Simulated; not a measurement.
**Na_Li in Li3As (P6_3/mmc): charge-transition levels and formation energies**

Wanted: the transition levels of a substitutional impurity in Li3As (P6_3/mmc), from a cell of 72 host atoms with 1 Li taken out and 1 Na put in.

Method: place-levels on LDA runs: charge-transition levels and formation energies with image-charge correction and potential alignment at the atomic sites.

### Step 1. The structure

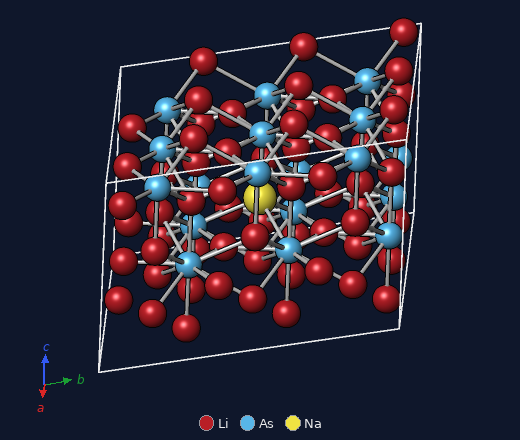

The starting structure, seen slightly off an axis (lithium red, arsenic blue, sodium yellow). Bonds to atoms that aren't drawn are left out. Some periodic images of atoms are drawn too.

The cell holds 72 atoms: 53 Li, 18 As and 1 Na. Cell: a = 12.773 Å, b = 12.773 Å, c = 7.598 Å, α = 90.0°, β = 90.0°, γ = 120.0°. It derives from Li3As (space group P6_3/mmc). Nearest the centre at fractional (0.556, 0.444, 0.415): Na37 at 0.00 Å, Li36 at 2.50 Å, As40 at 2.55 Å, As31 at 2.76 Å, Li57 at 2.76 Å, As63 at 2.76 Å, Li33 at 2.76 Å, Li65 at 2.76 Å.

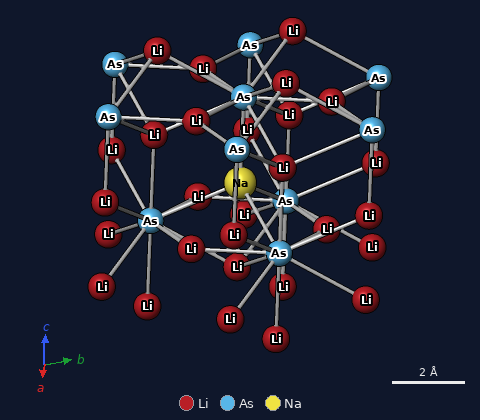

The atoms within 5 Å of the centre.

Screening for the image-charge correction: ε∞ = (7.40, 7.40, 7.57), ε0 = (11.50, 11.50, 11.92), computed on the host (DFPT, LDA).

The cell's shortest repeat is 7.6 Å.

### Step 2. Charge states

A transition level is the Fermi level at which two charge states cost the same, so each charge needs its own total energy, at its own relaxed structure.

Each atom starts 0.08 Å or so off its site in a random direction: a symmetric start keeps its symmetry, and would miss off-centre moves and Jahn–Teller distortions. Forces are taken at one point at (¼, ¼, ¼). The cell holds 1 electron more than the neutral one, with a uniform background that keeps it neutral on the whole. The electron count is odd, so at least one spin is unpaired; this run locks the moment at 1 μB.

One state's input; the others differ in charge, spin, start and seed, and in occupations where the table says so.

qm1_M1.relax/input.yaml

```yaml
crystal:
  lattice:
    - [12.77308708, -8.0e-08, 0.0]
    - [-6.38654346, 11.06181793, 0.0]
    - [0.0, 0.0, 7.59847797]
  atoms:
    - { symbol: Li, position: [0.0, 0.0, 0.25] }
    - { symbol: Li, position: [0.0, 0.0, 0.75] }
[... 2 atom lines left out ...]
    - { symbol: Li, position: [0.22222222, 0.11111111, 0.41479118] }
[... 7 atom lines left out ...]
    - { symbol: Li, position: [0.22222222, 0.44444444, 0.41479118] }
[... 13 atom lines left out ...]
    - { symbol: Li, position: [0.44444444, 0.22222222, 0.58520882] }
[... 1 atom line left out ...]
    - { symbol: Li, position: [0.55555556, 0.11111111, 0.41479118] }
[... 1 atom line left out ...]
    - { symbol: As, position: [0.44444444, 0.22222222, 0.25] }
[... 1 atom line left out ...]
    - { symbol: Li, position: [0.33333333, 0.33333333, 0.25] }
    - { symbol: Li, position: [0.33333333, 0.33333333, 0.75] }
    - { symbol: Li, position: [0.44444444, 0.55555556, 0.58520882] }
    - { symbol: Li, position: [0.55555556, 0.44444444, 0.08520882] }
    - { symbol: Na, position: [0.55555556, 0.44444444, 0.41479118] }
[... 1 atom line left out ...]
    - { symbol: As, position: [0.44444444, 0.55555556, 0.25] }
    - { symbol: As, position: [0.55555556, 0.44444444, 0.75] }
[... 4 atom lines left out ...]
    - { symbol: Li, position: [0.55555556, 0.77777778, 0.41479118] }
[... 11 atom lines left out ...]
    - { symbol: Li, position: [0.66666667, 0.33333333, 0.25] }
    - { symbol: Li, position: [0.66666667, 0.33333333, 0.75] }
    - { symbol: Li, position: [0.77777778, 0.55555556, 0.58520882] }
[... 1 atom line left out ...]
    - { symbol: Li, position: [0.88888889, 0.44444444, 0.41479118] }
[... 1 atom line left out ...]
    - { symbol: As, position: [0.77777778, 0.55555556, 0.25] }
[... 1 atom line left out ...]
    - { symbol: Li, position: [0.66666667, 0.66666667, 0.25] }
    - { symbol: Li, position: [0.66666667, 0.66666667, 0.75] }
[... 5 atom lines left out ...]
    - { symbol: As, position: [0.88888889, 0.77777778, 0.75] }
  host:
    repeats: [3, 3, 1]
    atoms:
      - { symbol: Li, position: [0.0, 0.0, 0.25] }
      - { symbol: Li, position: [0.0, 0.0, 0.75] }
      # ... 6 more atoms of the perfect host
total_charge: -1
basis:
  ecutwfc: 420
  xc_grid: 2
hamiltonian:
  xc: lda
kpoints:
  mp_grid: { grid: [1, 1, 1], shift: [0.25, 0.25, 0.25] }
magnetization:
  spin_polarized: true
  initial_magnetization: 1
  spin_locking: { lock_magnetization: hard }
scf:
  occupations: { method: fixed }
  max_iter: 60
output:
  forces: true
  charged_corrections:
    epsilon: [7.4, 7.4, 7.57]
    static_epsilon: [11.5, 11.5, 11.92]
    defect_position: [0.555556, 0.444444, 0.414785]
relax:
  f_tol: 0.03
  max_steps: 80
  random_displacement: { amplitude: 0.08, seed: 7568 }
checkpoint:
  write: "../qm1_M1.relax.run"
  compress: false
  write_wavefunctions: true
  write_every: 100000
```

On the command line:

```sh
dft run input.yaml --threads 4 --pin off --max-ram 6594MiB --backend cpu --events-out ev --progress --plain --runs-dir out
```

Defect states can disperse in a cell of this size, so the energy is taken again at a 2×2×2 shifted mesh, on the relaxed structure.

The run of this state that the levels use, under LDA:

qm1_M1.point/input.yaml

```yaml
crystal:
  checkpoint: "../qm1_M1.relax.run"
  host: checkpoint
total_charge: -1
basis:
  ecutwfc: 420
  xc_grid: 2
hamiltonian:
  xc: lda
kpoints:
  mp_grid: { grid: [2, 2, 2], shift: [0.5, 0.5, 0.5] }
magnetization:
  spin_polarized: true
  initial_magnetization: 1
  spin_locking: { lock_magnetization: hard }
scf:
  occupations: { method: fermi_dirac, width: 0.01 }
  max_iter: 60
output:
  forces: true
  eigenvalues: true
  charged_corrections:
    epsilon: [7.4, 7.4, 7.57]
    static_epsilon: [11.5, 11.5, 11.92]
    defect_position: [0.555556, 0.444444, 0.414785]
  eigenstates: { localisation: true }
  populations: true
  efg: {}
  band_densities: [{ bands: [v1, v1] }, { bands: [c1, c1] }]
  write_density: true
  write_potential: true
  volumetric_format: npy
checkpoint:
  write: "../qm1_M1.point.run"
  compress: false
  write_wavefunctions: false
  write_every: 100000
```

Relaxations under LDA at one point at (¼, ¼, ¼); times on 4 threads of Arm Neoverse V1, shared host:

| charge | moment (μB) | occupations | outcome | steps | largest displacement against the far atoms (Å) | time |
| --- | --- | --- | --- | --- | --- | --- |
| −1 | 1 | fixed | converged | 7 | 0.20 | 3.4 min |
| 0 | 0 | fixed | converged | 4 | 0.19 | 65 s |
| +1 | 1 | fixed | converged | 4 | 0.19 | 2.2 min |

Single points under LDA at a 2×2×2 shifted mesh; times on 4 threads of Arm Neoverse V1, shared host:

| charge | moment (μB) | occupations | outcome | time |
| --- | --- | --- | --- | --- |
| −1 | 1 | fermi-dirac | converged | 7.3 min |
| 0 | 0 | fermi-dirac | converged | 2 min |
| +1 | 1 | fermi-dirac | converged | 6.2 min |

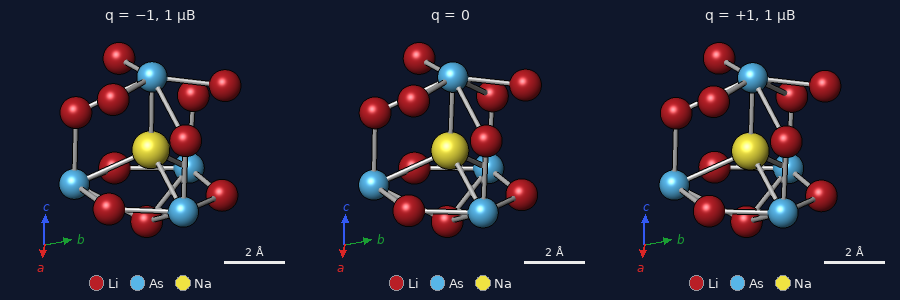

The structures near the centre after relaxation with LDA, by charge.

Distances (Å) from Na37 to the nearest atoms after relaxation with LDA:

| charge | moment (μB) | 1. | 2. | 3. | 4. | 5. | 6. |
| --- | --- | --- | --- | --- | --- | --- | --- |
| −1 | 1 | Li 2.55 | As 2.64 | Li 2.84 | Li 2.84 | As 2.85 | Li 2.85 |
| 0 | 0 | Li 2.54 | As 2.64 | Li 2.84 | Li 2.84 | Li 2.84 | As 2.86 |
| +1 | 1 | Li 2.54 | As 2.64 | Li 2.83 | Li 2.83 | Li 2.84 | As 2.85 |

### Step 3. Placing the levels, LDA

A charged cell interacts with its images and the background, and its potential has another zero than the host's. place-levels removes the first by a point-charge model, screened by the static dielectric constant since the ions have relaxed around the charge, and the second by comparing potentials at atoms far from the defect.

The host is a run of the defect-free crystal in the same cutoffs, grids and k-points, so that basis and sampling errors cancel in part in the differences. The host is run in a cell of 8 atoms on a matching mesh. Its band edges are searched through the zone by a band path, so the gap is smaller than, or equal to, that on the mesh. Chemical potentials are energies per atom of Li (bcc) and Na (bcc), run with the same functional and cutoff.

levels.point.yaml

```yaml
host:
  run: host.point.run
states: [qm1_M1.point.run, q0.point.run, qp1_M1.point.run]
geometry_from:
  qm1_M1.point.run: qm1_M1.relax.run
  q0.point.run: q0.relax.run
  qp1_M1.point.run: qp1_M1.relax.run
  host.point.run: host.relax.run
chemical_potentials:
  Li:
    energy: -201.638948
    dataset: "<sha256 of the dataset>"
  Na:
    energy: -1466.60663
    dataset: "<sha256 of the dataset>"
```

On the command line:

```sh
dft place-levels levels.point.yaml -- --threads 4 --pin off --max-ram 6594MiB
```

Numbers of over 12 decimals in the logs are rounded to 6 here.

The program printed:

```text
[... repeated set-up lines and file paths are left out, and long positions are rounded to six places ...]
(+1/0) 0.000 eV above the valence edge (-0.365 eV without the band-filling correction), 0.482 eV under the conduction edge
(0/-1) 0.482 eV above the valence edge (+1.388 eV without the band-filling correction), 0.000 eV under the conduction edge
formation energy of charge +1: +0.757 eV with the Fermi level at the valence edge
formation energy of charge 0: +0.757 eV with the Fermi level at the valence edge
formation energy of charge -1: +1.239 eV with the Fermi level at the valence edge
  edges by lda, gap 0.482 eV; the host is sampled to repeats of 25.55 Å
  the defect's cells are sampled to repeats of 25.55 Å, like sampling
  charge +1: -98138.5728 eV with its correction of +0.191 eV, at epsilon [11.5, 11.5, 11.92], aligned at sites: +0.0313 eV, mean over 57 atomic sites at or beyond 3.80 Å from the defect at [0.5556, 0.4444, 0.4148], with -0.000070 for the charge's moments and [...]
  states[2] (qp1_M1.point.run): levels filled in part (TS 0.007 eV): its energy is of no whole electron's
  charge 0: +0.000 eV for its dipole among its images, +0.058 omitted
  charge -1: -98128.1852 eV with its correction of +0.049 eV, at epsilon [11.5, 11.5, 11.92], aligned at sites: +0.1112 eV, mean over 57 atomic sites at or beyond 3.80 Å from the defect at [0.5556, 0.4444, 0.4148], with -0.000070 for the charge's moments and [...]
  of states[2] (qp1_M1.point.run): how wide its charge is, is not read beside other atoms or cores, and a band state would take no correction. [...]
  of states[1] (q0.point.run): the far atoms show a dipole or second moment of the defect's charge, for which the correction takes or leaves out 0.058 eV: further moments aren't read, and the relaxed atoms' own pattern can pass for one, so compare a larger [...]
  of states[0] (qm1_M1.point.run): how wide its charge is, is not read beside other atoms or cores, and a band state would take no correction. [...]
```

The job ended after 0.25 s (4 threads of Arm Neoverse V1, shared host).

Under LDA the gap is 0.48 eV, (+1/0) 0.00 (with band filling), (0/−1) 0.48 (with band filling) eV.

Levels between the charges placed, in eV above the valence top:

|  | gap (eV) | (+1/0) | (0/−1) |
| --- | --- | --- | --- |
| LDA | 0.48 | 0.00 | 0.48 |

Corrections by state:

| charge | moment (μB) | image terms and alignment (eV) | band filling (eV) | ε used | over the lowest of its charge, as the program ranks them, band filling apart (eV) |
| --- | --- | --- | --- | --- | --- |
| +1 | 1.0 | 0.191 | -0.365 | principal values (11.50, 11.50, 11.92) | 0.000 |
| 0 | 0.0 | 0.000 | - | - | 0.000 |
| −1 | 1.0 | 0.049 | -0.906 | principal values (11.50, 11.50, 11.92) | 0.000 |

From the program's caveats on the states, each cut to its opening words:

- charge +1 (1 μB), −1 (1 μB): how wide its charge is, is not read beside other atoms or cores, and a band state would take no correction
- charge +1 (1 μB): a band-filling correction moves a carrier to the host's band edge, which changes its energy by -0.365 eV
- charge +1 (1 μB): its alignment with the host at atomic sites is doubtful: the mean over the far sites moves by +0.0827 eV from their farther parts to their nearer, more than [...]
- charge +1 (1 μB): its moments are held at its close (magnetization.spin_locking), by a field of 0.075 eV a Bohr magneton, and its energy and levels are of the state that this [...]
- charge 0: the far atoms show a dipole or second moment of the defect's charge, for which the correction takes or leaves out 0.058 eV: further moments aren't read, and [...]
- charge −1 (1 μB): a band-filling correction moves a carrier to the host's band edge, which changes its energy by -0.906 eV
- charge −1 (1 μB): the host's ions (past the first shell or, of a walk that freed a part, those that it held) aren't shown at rest: they stand up to 0.141 Å off their sites, 0.43 [...]
- charge −1 (1 μB): its sublattices stand up to 0.0283 Å off the host's, which by the two runs' forces adds about +0.02 eV to its energy against the host's, and moves the band [...]
- charge −1 (1 μB): its displacements don't fall off away from the defect: farther atoms stand 0.039 Å off the host's places

The host's formation energy from the elements is -0.770 eV per atom; it sets how far the chemical potentials can move.

Formation energies (eV), As-rich (Δμ(As) = 0.00 eV, Δμ(Li) = -1.03 eV, Δμ(Na) = 0.00 eV):

| charge | Fermi level at the valence top | at the conduction bottom |
| --- | --- | --- |
| +1 | -0.27 | 0.21 |
| 0 | -0.27 | -0.27 |
| −1 | 0.21 | -0.27 |

Formation energies (eV), Li-rich (Δμ(Li) = 0.00 eV, Δμ(As) = -3.08 eV, Δμ(Na) = 0.00 eV):

| charge | Fermi level at the valence top | at the conduction bottom |
| --- | --- | --- |
| +1 | 0.76 | 1.24 |
| 0 | 0.76 | 0.76 |
| −1 | 1.24 | 0.76 |

Charge transition levels, in eV, zero at the valence-band top of the host:

|  | conduction bottom | valence top |
| --- | --- | --- |
| Na_Li | 0.48 | 0.00 |

|  | level | energy (eV) |
| --- | --- | --- |
| Na_Li | (+1/0) | 0.00 |
| Na_Li | (0/−1) | 0.48 |

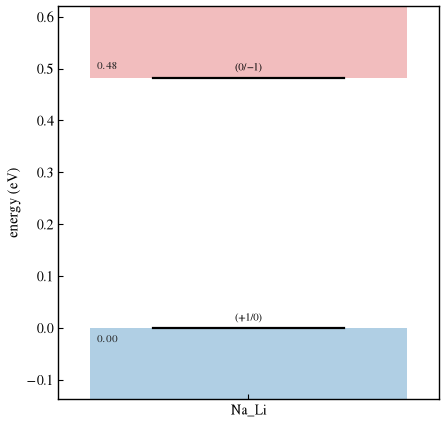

Charge transition levels. Shaded: valence and conduction bands.

### Step 4. Effect of the sampling

The relaxations' own energies give the levels at their sampling, for comparison.

levels.relax_mesh.yaml

```yaml
host:
  run: host.relax.run
states: [qm1_M1.relax.run, q0.relax.run, qp1_M1.relax.run]
chemical_potentials:
  Li:
    energy: -201.638948
    dataset: "<sha256 of the dataset>"
  Na:
    energy: -1466.60663
    dataset: "<sha256 of the dataset>"
```

On the command line:

```sh
dft place-levels levels.relax_mesh.yaml -- --threads 4 --pin off --max-ram 6594MiB
```

The program printed:

```text
(+1/0) 0.006 eV beneath the valence edge (-0.475 eV without the band-filling correction), in the valence band
[...]
formation energy of charge +1: +0.763 eV with the Fermi level at the valence edge
formation energy of charge 0: +0.757 eV with the Fermi level at the valence edge
formation energy of charge -1: +1.298 eV with the Fermi level at the valence edge
  edges by lda, gap 0.493 eV; the host is sampled to repeats of 14.86 Å
[... the lines on each state left out ...]
```

The job ended after 0.14 s (4 threads).

Levels between neighbouring charges, in eV above the valence top:

|  | gap (eV) | (+1/0) | (0/−1) |
| --- | --- | --- | --- |
| one point at (¼, ¼, ¼) | 0.49 | -0.01 | 0.54 |
| a 2×2×2 shifted mesh | 0.48 | 0.00 | 0.48 |

Going from one point at (¼, ¼, ¼) to a 2×2×2 shifted mesh moves formation energies against the elements by up to 0.06 eV; band-filling terms, which differ between samplings, are in these energies.

### Step 5. Placing the levels, PBEsol

PBEsol on the same structure is run to see how far the result rests on the functional, though not on the errors that semilocal functionals share; the sampling changes too, to one point at (¼, ¼, ¼), so differences hold both changes.

qm1_M1.pbesol/input.yaml

```yaml
crystal:
  checkpoint: "../qm1_M1.relax.run"
  host: checkpoint
total_charge: -1
basis:
  ecutwfc: 420
  xc_grid: 2
hamiltonian:
  xc: pbesol
kpoints:
  mp_grid: { grid: [1, 1, 1], shift: [0.25, 0.25, 0.25] }
magnetization:
  spin_polarized: true
  initial_magnetization: 1
  spin_locking: { lock_magnetization: hard }
scf:
  occupations: { method: fermi_dirac, width: 0.01 }
  max_iter: 60
output:
  forces: true
  eigenvalues: true
  charged_corrections:
    epsilon: [7.4, 7.4, 7.57]
    static_epsilon: [11.5, 11.5, 11.92]
    defect_position: [0.555556, 0.444444, 0.414785]
checkpoint:
  read: "../qm1_M1.relax.run"
  write: "../qm1_M1.pbesol.run"
  compress: false
  write_wavefunctions: false
  write_every: 100000
```

Elapsed: 48 s, on 4 threads; peak memory 3.3 GiB.

levels.pbesol.yaml

```yaml
host:
  run: host.pbesol.run
states: [qm1_M1.pbesol.run, q0.pbesol.run, qp1_M1.pbesol.run]
geometry_from:
  qm1_M1.pbesol.run: qm1_M1.relax.run
  q0.pbesol.run: q0.relax.run
  qp1_M1.pbesol.run: qp1_M1.relax.run
  host.pbesol.run: host.relax.run
chemical_potentials:
  Li:
    energy: -202.99658
    dataset: "<sha256 of the dataset>"
  Na:
    energy: -1475.868162
    dataset: "<sha256 of the dataset>"
```

On the command line:

```sh
dft place-levels levels.pbesol.yaml -- --threads 4 --pin off --max-ram 6594MiB
```

The program printed:

```text
[...]
formation energy of charge +1: +0.889 eV with the Fermi level at the valence edge
formation energy of charge 0: +0.880 eV with the Fermi level at the valence edge
formation energy of charge -1: +1.422 eV with the Fermi level at the valence edge
  edges by pbesol, gap 0.482 eV; the host is sampled to repeats of 14.86 Å
[... the lines on each state left out ...]
```

The job ended after 0.23 s (4 threads).

Under PBEsol the gap is 0.48 eV, (+1/0) -0.01 (outside the gap) (with band filling), (0/−1) 0.54 (outside the gap) (with band filling) eV.

### Step 6. Cost and result

Levels between neighbouring charges, in eV above each run's own valence top:

|  | gap (eV) | (+1/0) | (0/−1) | CPU time a state at this stage (restarts are quicker than cold starts) |
| --- | --- | --- | --- | --- |
| LDA, 2×2×2 shifted mesh | 0.48 | 0.00 | 0.48 | 20 min |
| PBEsol on LDA structures, (¼, ¼, ¼) | 0.48 | -0.01 | 0.54 | 2.6 min |

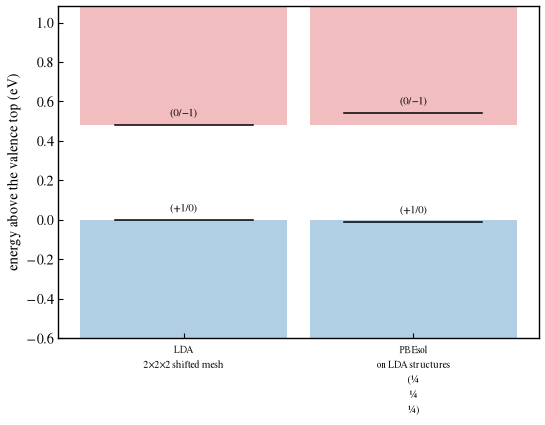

Levels between stable charges at each rung, each against its own band edges (shaded).

### Step 7. What came out

```json
{
 "gap of the host": "0.48 eV (LDA)",
 "level (plus 1/0)": "0.00 eV above the valence top (-0.37 eV above the valence top without the band-filling term)",
 "level (0/minus 1)": "0.48 eV above the valence top, at the conduction bottom (1.39 eV above the valence top without the band-filling term)",
 "lowest of the charges placed, just above the valence top (0.02 eV)": "0",
 "lowest of the charges placed, just below the conduction bottom (0.02 eV)": "0",
 "lowest formation energy at mid-gap of the charges run, As-rich": "-0.27 eV",
 "lowest formation energy at mid-gap of the charges run, Li-rich": "0.76 eV"
}
```

Of the charges placed (−1, 0 and +1), 0 is the lowest from 0.02 eV above the valence top to 0.02 eV below the conduction bottom, a gap of 0.48 eV. States placed: +1 at 1 μB; 0 at 0 μB; −1 at 1 μB. Other spin states or structures, where not listed, weren't placed. The program finds carriers beyond a band edge of the host and adds a band-filling term at charge −1 (-0.91 eV) and +1 (-0.37 eV); steps to such a charge show no bound level, and a defect level inside a band would be read the same way. Na is taken at its element; compounds, which aren't counted here, bound the chemical potentials and would shift these formation energies. The lowest formation energy (As-rich) is negative across the gap, so the defect would form by itself: these chemical potentials lie beyond what competing compounds allow, or the host is unstable against it. Going from one point at (¼, ¼, ¼) to a 2×2×2 shifted mesh moves formation energies against the elements by up to 0.06 eV; band-filling terms, which differ between samplings, are in these energies. The program doubts the alignment of potentials for at least one state, a sign that the cell is small. Keep in mind: the images are only 7.6 Å apart; LDA makes the gap too small and tends to spread out bound carriers; force components of up to 0.12 eV/Å remain in a run at the final settings.

[Logs are printed without paths, hosts, clocks, repeated set-up lines and the standing remarks that a program may print on its own settings, such as how far it seeks lower states.]

[Hosts, paths, dates, database ids (printed as entryN), source tags and the programs' standing remarks are cut or masked in the printed files.]

[Where a table of states has a column of steps, it counts the stored structures, which are thinned; the runs took as many ionic steps or more.]

[A defect's name tells the site on which it was built; relaxed atoms can leave that site.]

[For some hosts the program warned that the k-mesh of the response run may be too coarse for force constants and the static dielectric constant; such warnings are not shown here.]
